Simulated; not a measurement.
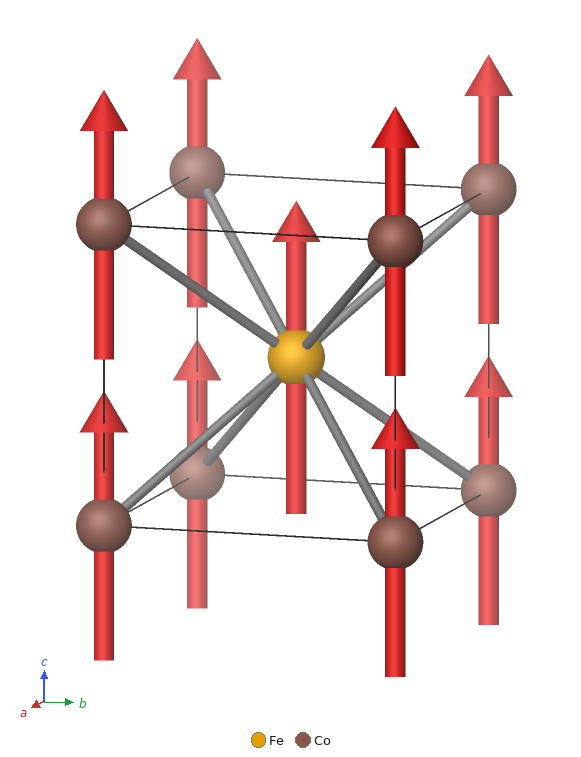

View slightly off an axis, drawn as a ball-and-stick model. The box is the simulation cell; atoms on or close to its faces, edges and corners are drawn wherever they repeat. Arrows are the site magnetic moments above 0.25 μB; longer means larger, and red and blue are up and down (without spin-orbit coupling the axis itself is arbitrary).

This is the state reached for FeCo. Level of theory: DFT PBEsol, scalar-relativistic, plane waves, PAW. Settings were a 420 eV plane-wave basis, a 16×16×16 k-point mesh, Gaussian smearing of 0.15 eV, collinear spins.

Question: Classify the order and state the moments.

Answer: Ferromagnetic (within this cell). Site moments: 1 Fe +2.8 μB and 1 Co +1.8 μB. The net spin moment of the whole cell is 4.5 μB.

It derives from a structure as deposited in the Crystallography Open Database. Earlier steps of the study may have refined or changed the cell and positions. An electronic-structure calculation with the program was run on it.

At this level of theory the cell isn't at rest (stretched, at -11 GPa), so its distances can differ from those at equilibrium, the more so the softer the solid, and its magnetic state may change on relaxation.

The PBEsol single point behind this (2 atoms in its input) took 20 s of wall time on one thread (processor not recorded). The command was `dft run input.yaml --threads 1 --pin off --max-ram 1228MiB --backend cpu --events-out ev --progress --plain --runs-dir out`. The program was a development build.
